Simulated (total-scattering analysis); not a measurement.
# Neighbours and bond angles in liquid Fe₄₉Ni₃₀Cr₂₂

Liquid Fe₄₉Ni₃₀Cr₂₂ at 2120 K, in a periodic box of 600 atoms; classical molecular dynamics, 2NN MEAM potential (Wang, Kwon, Kim and Lee, npj Comput. Mater. 9, 60 (2023)). The density is 7.53 g/cm³, the mean pressure 10.0 GPa. All curves are averages over 8.0 ps. How it was made: 600 atoms placed at random at 7.1 g/cm³, melted at 2940 K for 8 ps, cooled at 200 K/ps. Whether it lies above its melting point isn't tested.

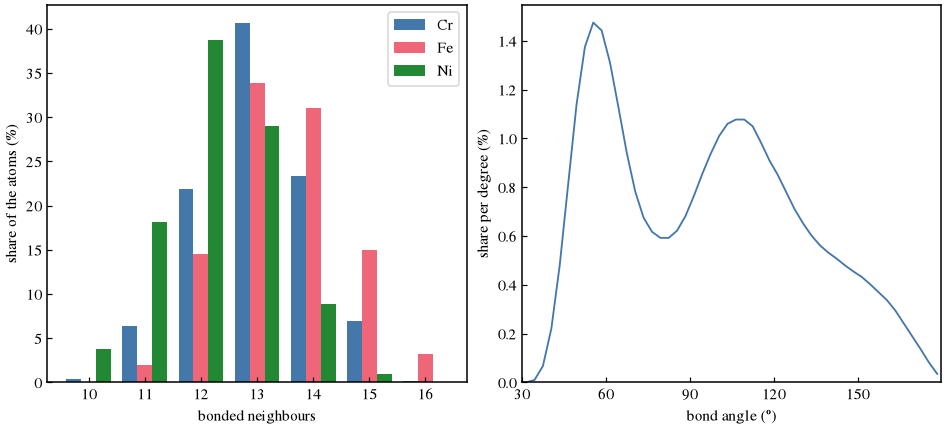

Two atoms count as bonded up to 3.50 Å for Fe–Fe, 3.38 Å for Fe–Ni, 3.46 Å for Cr–Fe, 3.26 Å for Ni–Ni and 3.30 Å for Cr–Ni (other pairs have limits of their own), each the first minimum of its pair function. 41 % of the Cr atoms have 13 neighbours (13.02 on average). Fe atoms have 13 or 14 neighbours about equally often (34 and 31 %; 13.53 on average). 39 % of the Ni atoms have 12 neighbours (12.22 on average). The angles between two bonds at an atom cluster around 56° and 108°. An angle near 60° belongs to three atoms that are all neighbours of one another, as in dense packings.

Run time: 2.5 min on 1 thread of Arm Neoverse V1, shared host (LAMMPS, dynamics of 13625 steps in all, Cr43Fe98Ni59, 600 atoms).
